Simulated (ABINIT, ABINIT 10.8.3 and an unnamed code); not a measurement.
# Excitons of K3AlH6 (I4/mmm): kernels and approximations

Aim: the absorption spectrum of K3AlH6 (I4/mmm) with electron-hole interaction, and what each part of the kernel does.

Calculated with ABINIT 10.8.3 and the unnamed code; LDA and many-body steps on it, plane waves.

## 1. Starting point

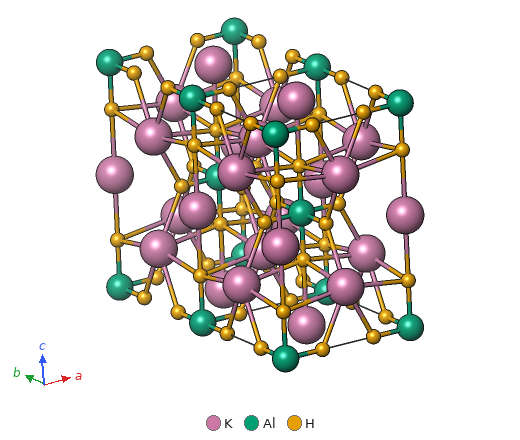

The starting structure, seen from a free direction (potassium pink, aluminium teal, hydrogen orange). 1×2×1 cells are drawn. This picture shows the conventional cell, with its axes. Some periodic images of atoms are drawn too.

The cell and positions are those that the Materials Project relaxed with its own functionals (PBE, PBE+U or r2SCAN), kept fixed.

## 2. Empty states on the mesh, 2×2×2 mesh, 103 bands

This step: ABINIT 10.8.3; DFT, LDA, plane waves, norm-conserving pseudopotentials.

The sums over transitions need many empty states on a uniform mesh; this step solves for them.

File run.abi:

```
acell 3*1.0 Angstrom
rprim 
  -2.926296000000 2.926296000000 4.621290000000
  2.926296000000 -2.926296000000 4.621290000000
  2.926296000000 2.926296000000 -4.621290000000
ntypat 3
znucl 19 13 1
natom 10
typat 1 1 1 2 3 3 3 3 3 3
xred 
  0.250000000000 0.750000000000 0.500000000000
  0.750000000000 0.250000000000 0.500000000000
  0.500000000000 0.500000000000 0.000000000000
  0.000000000000 0.000000000000 0.000000000000
  0.000000000000 0.704168000000 0.704168000000
  0.704168000000 0.000000000000 0.704168000000
  0.295832000000 0.000000000000 0.295832000000
  0.000000000000 0.295832000000 0.295832000000
  0.209262000000 0.209262000000 0.000000000000
  0.790738000000 0.790738000000 0.000000000000
pp_dirpath "pseudos"
pseudos "K.upf, Al.upf, H.upf"
ecut 32
ngkpt 2 2 2
nshiftk 1
shiftk 0 0 0
kptopt 1
chksymbreak 0
iscf -2
irdden 1
istwfk *1
nband 103
nbdbuf 8
tolwfr 1e-09
nstep 60
prtvol 0
indata_prefix "in"
outdata_prefix "out"
tmpdata_prefix "tmp"
```

The run is started by

```sh
OMP_NUM_THREADS=1 mpirun -n 4 abinit run.abi > log
```

Numbers of over 12 decimals in the logs are rounded to 6 here.

The log of the run:

```text
.Version 10.8.3 of ABINIT. v10.8.2 released Aug 2026.

 Symmetries : space group I4/m m m (#139); Bravais tI (body-center tetrag.)
[... echo of the input left out ...]
== DATASET  1 ==================================================================
-   mpi_nproc: 4, omp_nthreads: 1 (-1 if OMP is not activated)

--- !DatasetInfo
iteration_state: {dtset: 1, }
dimensions: {natom: 10, nkpt: 4, mband: 103, nsppol: 1, nspinor: 1, nspden: 1, mpw: 9282, }
cutoff_energies: {ecut:  32.0, pawecutdg:  -1.0, }
[...]
1.02949    1.03301    1.03347    1.03347    1.04536    1.06453    1.07039    1.09201
   1.14672    1.14785    1.14785    1.15595    1.16678    1.16798    1.16798    1.19314
   1.19314    1.19573    1.22298    1.24150    1.26020    1.26210    1.26213
 prteigrs : prtvol=0 or 1, do not print more k-points.

== END DATASET(S) ==============================================================
================================================================================

 -outvars: echo values of variables after computation  --------
            nband         103
             nkpt           4
          spgroup         139
 [... the other variables as echoed above ...]

 Calculation completed.
```

The job ended after 38 s (4 MPI ranks of Intel Xeon Platinum 8488C (Sapphire Rapids), shared host; peak memory 0.47 GiB; 2.5 min of CPU time).

This step gave:

```yaml
gap: 1.333 eV
k_of_the_valence_top: 0.5, 0.5, 0
k_of_the_conduction_bottom: 0, 0, 0
least_direct_gap: 1.675 eV
k_points_computed: 4
lowest_point_of_the_top_converged_band_above_the_valence_top: 28.56 eV
```

On this mesh the gap is 1.333 eV.

The density comes from a self-consistent run that is not shown.

## 3. Screening, 2×2×2 mesh, 95 bands, screening to 98 eV

The RPA dielectric matrix is built and inverted for each q.

This step: RPA screening on LDA, plane waves, norm-conserving pseudopotentials.

Edit run.abi of step 2 so:

```diff
@@ -28,10 +28,11 @@
 chksymbreak 0
-iscf -2
-irdden 1
 istwfk *1
-nband 103
-nbdbuf 8
-tolwfr 1e-09
-nstep 60
-prtvol 0
+occopt 1
+irdwfk 1
+optdriver 3
+nband 95
+ecuteps 3.6
+inclvkb 2
+awtr 1
+symchi 1
 indata_prefix "in"
```

The log of the run:

```text
.Version 10.8.3 of ABINIT. v10.8.2 released Aug 2026.

 Symmetries : space group I4/m m m (#139); Bravais tI (body-center tetrag.)
[... echo of the input left out ...]
== DATASET  1 ==================================================================
-   mpi_nproc: 4, omp_nthreads: 1 (-1 if OMP is not activated)

--- !DatasetInfo
iteration_state: {dtset: 1, }
dimensions: {natom: 10, nkpt: 4, mband: 95, nsppol: 1, nspinor: 1, nspden: 1, mpw: 9282, }
cutoff_energies: {ecut:  32.0, pawecutdg:  -1.0, }
[...]
--------------------------------------------------------------------------------
[... chi0 elements left out ...]
 For q-point:  0.000010 0.000020 0.000030
  dielectric constant =   3.2477
  dielectric constant without local fields =   3.7754

  Average fulfillment of the sum rule on Im[epsilon] for q-point    1 :     57.67  [%]
[... wings left out ...]
  q-point number  2        q = ( 0.500000, 0.000000, 0.000000) [r.l.u.]
--------------------------------------------------------------------------------
[... chi0 elements left out ...]
  Average fulfillment of the sum rule on Im[epsilon] for q-point    2 :     64.32  [%]

 [... 2 further q-points ...]
```

It took 26 s on 4 MPI ranks; peak memory 1.7 GiB; 1.7 min of CPU time.

Numbers from this step:

| Quantity | Value |
| --- | --- |
| ε∞ with local fields, on this mesh, along the program's q direction | 3.248 |
| the same without local fields | 3.775 |
| plasma frequency | 17.71 eV |
| plane waves in the screening matrix | 339 |

Local fields lower ε∞ by 14 %. On a Γ-centred mesh this coarse the value itself is usually too large, while a short band sum pulls it down.

## 4. Self-energy, 2×2×2 mesh, 95 bands, screening to 98 eV

The self-energy is evaluated for the states that the input lists, and the levels follow from it, in one-shot runs by the linearised quasiparticle equation.

This step: G0W0 on LDA, plane waves, norm-conserving pseudopotentials.

Edit run.abi of step 3 so:

```diff
@@ -31,8 +31,17 @@
 irdwfk 1
-optdriver 3
+optdriver 4
 nband 95
+gwcalctyp 0
+ecutsigx 32
+symsigma 1
+nkptgw 2
+kptgw 
+  0.5000000000 0.5000000000 0.0000000000
+  0.0000000000 0.0000000000 0.0000000000
+bdgw 
+  17 20
+  17 20
 ecuteps 3.6
-inclvkb 2
-awtr 1
-symchi 1
+irdscr 1
+ppmodel 1
 indata_prefix "in"
```

The log of the run:

```text
.Version 10.8.3 of ABINIT. v10.8.2 released Aug 2026.

 Symmetries : space group I4/m m m (#139); Bravais tI (body-center tetrag.)
[... echo of the input left out ...]
== DATASET  1 ==================================================================
-   mpi_nproc: 4, omp_nthreads: 1 (-1 if OMP is not activated)

--- !DatasetInfo
iteration_state: {dtset: 1, }
dimensions: {natom: 10, nkpt: 4, mband: 95, nsppol: 1, nspinor: 1, nspden: 1, mpw: 9282, }
cutoff_energies: {ecut:  32.0, pawecutdg:  -1.0, }
[...]
Band     E0 <VxcDFT>   SigX SigC(E0)      Z dSigC/dE  Sig(E)    E-E0       E
[...]
19   3.991  -8.167  -3.850  -2.726   0.833  -0.201  -6.842   1.325   5.316
       20   5.572  -8.175  -3.251  -2.833   0.839  -0.191  -6.419   1.755   7.327

== END DATASET(S) ==============================================================
================================================================================

 -outvars: echo values of variables after computation  --------
           etotal      0.0000000000E+00
            nband          95
             nkpt           4
          spgroup         139
 [... the other variables as echoed above ...]

 Calculation completed.
```

Elapsed: 20 s, on 4 MPI ranks; peak memory 4.5 GiB; 80 s of CPU time.

This step gave:

| Item | Value |
| --- | --- |
| G0W0 gap on the points computed | 3.167 eV |
| starting gap on the mesh | 1.333 eV |
| k of the valence top | 0.5, 0.5, 0 |
| k of the conduction bottom | 0, 0, 0 |
| least direct G0W0 gap on the computed points | 3.658 eV |

The gap on the mesh goes from 1.33 eV to 3.17 eV, a correction of +1.83 eV.

The gap opens by 1.834 eV; the next steps shift the empty bands rigidly by 1.834 eV. The least direct G0W0 gap is 3.658 eV, so this shift leaves the direct transitions −0.15 eV off.

## 5. Excitons

Light makes an electron and a hole together. The Bethe-Salpeter equation adds their screened attraction and their exchange, in a window of bands around the gap.

This step: Bethe-Salpeter equation on LDA with a scissors shift, plane waves, norm-conserving pseudopotentials.

Edit run.abi of step 4 so:

```diff
@@ -31,17 +31,17 @@
 irdwfk 1
-optdriver 4
-nband 95
-gwcalctyp 0
-ecutsigx 32
-symsigma 1
-nkptgw 2
-kptgw 
-  0.5000000000 0.5000000000 0.0000000000
-  0.0000000000 0.0000000000 0.0000000000
-bdgw 
-  17 20
-  17 20
+optdriver 99
+bs_calctype 1
+mbpt_sciss 1.834 eV
+bs_loband 14
+nband 30
+bs_exchange_term 1
+bs_coulomb_term 11
+bs_coupling 0
+bs_algorithm 1
+bs_freq_mesh 0 10 0.1 eV
+zcut 0.15 eV
 ecuteps 3.6
+ecutwfn 16
+inclvkb 2
 irdscr 1
-ppmodel 1
 indata_prefix "in"
```

The log of the run:

```text
.Version 10.8.3 of ABINIT. v10.8.2 released Aug 2026.

 Symmetries : space group I4/m m m (#139); Bravais tI (body-center tetrag.)
[... echo of the input left out ...]
== DATASET  1 ==================================================================
-   mpi_nproc: 4, omp_nthreads: 1 (-1 if OMP is not activated)

--- !DatasetInfo
iteration_state: {dtset: 1, }
dimensions: {natom: 10, nkpt: 4, mband: 30, nsppol: 1, nspinor: 1, nspden: 1, mpw: 3294, }
cutoff_energies: {ecut:  16.0, pawecutdg:  -1.0, }
electrons: {nelect:   3.60000000E+01, charge:   0.00000000E+00, occopt:   1.00000000E+00, tsmear:   1.00000000E-02, }

 Exciton: Calculation of dielectric properties by solving the Bethe-Salpeter equation
 in frequency domain and reciprocal space on a transitions basis set.
 Based on a program developed by L. Reining, V. Olevano, F. Sottile,
 S. Albrecht, and G. Onida. Incorporated in ABINIT by M. Giantomassi.

.Using double precision arithmetic ; gwpc =  8

[... cell and pseudopotentials left out ...]
--------------------------------------------------------------------------------

 ==== K-mesh for the wavefunctions ====
 Number of points in the irreducible wedge :     4
[... list of points left out ...]
 Together with 16 symmetry operations and time-reversal symmetry
 yields     8 points in the full Brillouin Zone.

 ==== Q-mesh for the screening function ====
 Number of points in the irreducible wedge :     4
[... list of points left out ...]
 Together with 16 symmetry operations and time-reversal symmetry
 yields     8 points in the full Brillouin Zone.

 vcoul_init : cutoff-mode = AUXILIARY_FUNCTION
 q-points for optical limit:   1
     1)      0.000010    0.000020    0.000030
 setmesh: FFT mesh size selected  =    45x   45x   45
          total number of points  =        91125

 ==== Fundamental parameters for the solution of the Bethe-Salpeter equation: ====
 Algorithm: Direct diagonalization.
 Dimension of the v, W matrices,  npweps  = 339
 Cutoff for the wavefunctions,    npwwfn  = 3291
 Number of k-points in the IBZ,   nkibz   = 4
 Highest empty band included,     nband   = 30
 === Spin UP ===
 Number of resonant transitions          480
 Lowest occupied state                   14
 Highest occupied state                  18
 Lowest unoccupied state                 19
 Highest unoccupied state                30
 Minimum frequency [eV]           Emin    =   0.00
 Maximum frequency [eV]           Emax    =  10.00
 Frequency step [eV]              dE      =   0.10
 Lorentzian broadening [eV]       eta     =   0.15
 RPA L0 with KS energies and KS wavefunctions
 Scissors operator energy [eV] =          1.83
 Local fields effects (v term) included
 Excitonic effects (W term) included
 Full W_GG' included
 W is read from an external SCR file
 Resonant-only calculation (Hermitian case)

 Calculating epsilon_Macro(q-->0,w), along the following directions:
 q = (  1.487144  0.000000  0.000000) [r.l.u.]
 q = (  0.000000  1.487144  0.000000) [r.l.u.]
 q = (  0.000000  0.000000  1.244664) [r.l.u.]
 q = ( -0.880111  0.880111  0.880111) [r.l.u.]
 q = (  0.880111 -0.880111  0.880111) [r.l.u.]
 q = (  1.389896  1.389896 -1.389896) [r.l.u.]
 Number of electrons calculated from density =   35.9920; Expected =   36.0000
 average of density, n =  0.033694
 r_s =    1.9207
 omega_plasma =   17.7064 [eV]

. Writing resonant excitonic Hamiltonian on file out_BSR; file size=   0.00 [Gb].
 Direct diagonalization of the resonant excitonic Hamiltonian, Matrix size= 480
. Using LAPACK sequential version.
 Excitonic eigenvalues in eV up to n=   32
   2.58558   2.59930   2.90852   2.96364   3.85258   4.06782   4.10045   4.13924
   4.14953   4.24648   4.44064   4.49218   4.52346   4.55134   4.57526   4.60286
   4.69509   4.70688   4.75615   4.78984   4.89857   4.92860   4.94427   4.97305
   4.97844   5.02911   5.05401   5.10473   5.25280   5.26918   5.28441   5.29118

 First excitonic eigenvalue=    2.59 [eV]
 Last  excitonic eigenvalue=   11.98 [eV]

 GW  direct gap       3.51  0.00 [eV]
 EXC direct gap       2.59  0.00 [eV]
 EXC binding energy   0.92  0.00 [eV]

 Excitonic eigenvalues up to the GW energy gap [eV]
  1 (  2.59  0.00)
  2 (  2.60  0.00)
  3 (  2.91  0.00)
  4 (  2.96  0.00)

 Macroscopic dielectric function:
 omega [eV] <KS_RPA_nlf>  <GW_RPA_nlf>  <BSE>
   0.0000   3.1996   0.0000   2.6233   0.0000   2.9283   0.0000
   0.1000   3.2005   0.0027   2.6236   0.0010   2.9289   0.0017
   0.2000   3.2032   0.0055   2.6246   0.0020   2.9306   0.0035
   0.3000   3.2077   0.0082   2.6263   0.0030   2.9335   0.0053
   0.4000   3.2141   0.0111   2.6287   0.0041   2.9376   0.0070
   0.5000   3.2224   0.0140   2.6317   0.0051   2.9429   0.0089
   0.6000   3.2327   0.0170   2.6354   0.0061   2.9494   0.0107
   0.7000   3.2450   0.0201   2.6399   0.0072   2.9572   0.0126
   0.8000   3.2594   0.0233   2.6450   0.0083   2.9662   0.0146
   0.9000   3.2759   0.0267   2.6509   0.0094   2.9766   0.0166

 Writing KS-RPA macroscopic dielectric function without local fields to file: out_RPA_NLF_MDF
 Writing GW-RPA macroscopic dielectric function without local fields to file: out_GW_NLF_MDF
 Writing EXC Macroscopic dielectric function to file: out_EXC_MDF

== END DATASET(S) ==============================================================
================================================================================

 -outvars: echo values of variables after computation  --------
           etotal      0.0000000000E+00
            nband          30
             nkpt           4
          spgroup         139
 [... the other variables as echoed above ...]

 Calculation completed.
```

Elapsed: 44 s, on 4 MPI ranks; peak memory 0.81 GiB; 3 min of CPU time.

Numbers from this step:

```yaml
direct_gap_of_the_transition_levels: 3.509 eV
transitions_in_the_window: 480
first_strong_exciton_over_a_fiftieth_of_the_strongest_listed: 4.139 eV
lowest_state: 2.586 eV
binding_of_the_lowest_state_below_the_direct_gap: 0.9237 eV
coulomb_term_of_one_mesh_cell: 1.164 eV
```

The binding is 0.79 times the screened Coulomb term of one mesh cell (1.16 eV), so it is not shown settled.

The lowest state lies at 2.586 eV, 0.924 eV under the direct gap.

Lines within 3 meV are set at the lowest of them, and the highest group, which the list may cut short, is left out; lines within 3 meV are set at the lowest of them, and the highest group, which the list may cut short, is left out. Exciton lines, with heights relative to the strongest:

```tsv
position (eV)	oscillator strength, relative
2.586	0.0
2.599	0.0
2.909	0.0
2.964	0.0
3.853	0.1
4.068	0.2
4.101	0.2
4.139	15
4.149	10
4.247	0.1
4.441	1.6
4.492	3.2
4.524	17
4.551	100
```

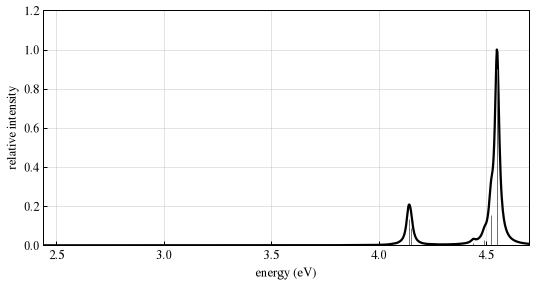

The exciton spectrum, broadened with Lorentzians of width 0.025 eV; bars mark the lines.

The ε₂ has structure finer than the step of the table below, so its rows give means over 0.5 eV, whole bins alone (the curve runs from 0 to 10 eV). Peaks (eV: height): BSE 5.30: 7.31, 6.30: 5.07, 7.10: 3.96; no electron-hole interaction 5.50: 3.47, 6.30: 5.70, 7.30: 6.84, 8.00: 5.31, 8.90: 3.24, 9.80: 2.10; Kohn-Sham, no shift 3.60: 3.67, 4.40: 5.73, 5.50: 6.66, 6.20: 5.43, 7.10: 3.14.

Mean over the three Cartesian directions of q; broadening 0.15 eV; transition window only. Limits: finite bands, cutoff and mesh; coarse k mesh; exciton not shown settled in the k mesh. ε₂ against photon energy; means over each step:

```tsv
photon energy (eV)	BSE	no electron-hole interaction	Kohn-Sham, no shift
0.5	0.00905	0.00516	0.0143
1.0	0.0191	0.0107	0.0310
1.5	0.0316	0.0171	0.0542
2.0	0.0487	0.0250	0.0931
2.5	0.0754	0.0355	0.182
3.0	0.124	0.0507	0.655
3.5	0.243	0.0752	2.36
4.0	0.878	0.122	3.09
4.5	3.09	0.258	4.76
5.0	5.29	1.02	3.24
5.5	5.15	2.70	5.02
6.0	3.71	3.89	3.96
6.5	4.06	4.25	3.69
7.0	3.41	3.77	2.69
7.5	2.18	4.45	1.76
8.0	1.94	4.48	1.74
8.5	1.64	2.92	1.23
9.0	1.57	2.64	1.11
9.5	1.09	1.59	0.636
```

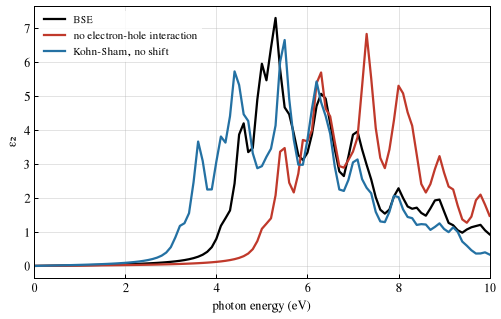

ε₂, plotted against photon energy.

## 6. Triplet (no exchange term)

Edit run.abi of step 5 so:

```diff
@@ -34,5 +34,5 @@
 mbpt_sciss 1.834 eV
-bs_loband 14
-nband 30
-bs_exchange_term 1
+bs_loband 15
+nband 23
+bs_exchange_term 0
 bs_coulomb_term 11
@@ -40,3 +40,3 @@
 bs_algorithm 1
-bs_freq_mesh 0 10 0.1 eV
+bs_freq_mesh 0 8 0.05 eV
 zcut 0.15 eV
```

The log of the run:

```text
.Version 10.8.3 of ABINIT. v10.8.2 released Aug 2026.

 Symmetries : space group I4/m m m (#139); Bravais tI (body-center tetrag.)
[... echo of the input left out ...]
== DATASET  1 ==================================================================
-   mpi_nproc: 4, omp_nthreads: 1 (-1 if OMP is not activated)

--- !DatasetInfo
iteration_state: {dtset: 1, }
dimensions: {natom: 10, nkpt: 4, mband: 23, nsppol: 1, nspinor: 1, nspden: 1, mpw: 3294, }
cutoff_energies: {ecut:  16.0, pawecutdg:  -1.0, }
electrons: {nelect:   3.60000000E+01, charge:   0.00000000E+00, occopt:   1.00000000E+00, tsmear:   1.00000000E-02, }

 Exciton: Calculation of dielectric properties by solving the Bethe-Salpeter equation
 in frequency domain and reciprocal space on a transitions basis set.
 Based on a program developed by L. Reining, V. Olevano, F. Sottile,
 S. Albrecht, and G. Onida. Incorporated in ABINIT by M. Giantomassi.

.Using double precision arithmetic ; gwpc =  8

[... cell and pseudopotentials left out ...]
--------------------------------------------------------------------------------

 ==== K-mesh for the wavefunctions ====
 Number of points in the irreducible wedge :     4
[... list of points left out ...]
 Together with 16 symmetry operations and time-reversal symmetry
 yields     8 points in the full Brillouin Zone.

 ==== Q-mesh for the screening function ====
 Number of points in the irreducible wedge :     4
[... list of points left out ...]
 Together with 16 symmetry operations and time-reversal symmetry
 yields     8 points in the full Brillouin Zone.

 vcoul_init : cutoff-mode = AUXILIARY_FUNCTION
 q-points for optical limit:   1
     1)      0.000010    0.000020    0.000030
 setmesh: FFT mesh size selected  =    45x   45x   45
[...]
Number of electrons calculated from density =   35.9920; Expected =   36.0000
 average of density, n =  0.033694
 r_s =    1.9207
 omega_plasma =   17.7064 [eV]

. Writing resonant excitonic Hamiltonian on file out_BSR; file size=   0.00 [Gb].
 Direct diagonalization of the resonant excitonic Hamiltonian, Matrix size= 160
. Using LAPACK sequential version.
 Excitonic eigenvalues in eV up to n=   32
   2.56772   2.58114   2.86209   2.92182   3.75256   3.96905   4.02752   4.06927
   4.10105   4.15650   4.38492   4.40625   4.45512   4.46547   4.47786   4.51402
   4.66378   4.66894   4.68471   4.69684   4.85442   4.89912   4.90862   4.92292
   4.93206   4.99875   5.01834   5.06448   5.17041   5.19151   5.21938   5.26464

 First excitonic eigenvalue=    2.57 [eV]
 Last  excitonic eigenvalue=    8.95 [eV]

 GW  direct gap       3.51  0.00 [eV]
 EXC direct gap       2.57  0.00 [eV]
 EXC binding energy   0.94  0.00 [eV]

 Excitonic eigenvalues up to the GW energy gap [eV]
  1 (  2.57  0.00)
  2 (  2.58  0.00)
  3 (  2.86  0.00)
  4 (  2.92  0.00)

 Macroscopic dielectric function:
 omega [eV] <KS_RPA_nlf>  <GW_RPA_nlf>  <BSE>
   0.0000   2.4204   0.0000   2.0178   0.0000   2.2745   0.0000
   0.0500   2.4206   0.0011   2.0179   0.0004   2.2747   0.0007
   0.1000   2.4211   0.0021   2.0181   0.0007   2.2750   0.0015
[...]
0.4000   2.4317   0.0086   2.0218   0.0030   2.2823   0.0059
   0.4500   2.4348   0.0098   2.0228   0.0033   2.2844   0.0066

 Writing KS-RPA macroscopic dielectric function without local fields to file: out_RPA_NLF_MDF
 Writing GW-RPA macroscopic dielectric function without local fields to file: out_GW_NLF_MDF
 Writing EXC Macroscopic dielectric function to file: out_EXC_MDF

== END DATASET(S) ==============================================================
================================================================================

 -outvars: echo values of variables after computation  --------
           etotal      0.0000000000E+00
            nband          23
             nkpt           4
          spgroup         139
 [... the other variables as echoed above ...]

 Calculation completed.
```

Elapsed: 8.9 s, on 4 MPI ranks; peak memory 0.63 GiB; 35 s of CPU time.

The lowest triplet lies at 2.568 eV; without spin-orbit coupling triplets are dark, so no spectrum is read.

(Part 1 of 3 ends here.)

[Paths, hosts, dates, memory and timing lines, banners, echoed tables and standing remarks are left out of the program output.]

[Logs are printed without paths, hosts, clocks, repeated set-up lines and the standing remarks that a program may print on its own settings, such as how far it seeks lower states.]

[Runs of the session that timed out or met a known fault of the program may be left out.]

[Hosts, paths, dates, database ids (printed as entryN), source tags and the programs' standing remarks are cut or masked in the printed files.]

[G0W0 gaps are taken among the corrected bands and points alone; a level outside them can change the order at an edge.]

[Where the unnamed code stands beside ABINIT at settings called matched, ABINIT's density can come from a denser mesh and the files from another edition; pairs whose starting gaps differed by over 0.03 eV were left out, so agreement reads better than it is.]
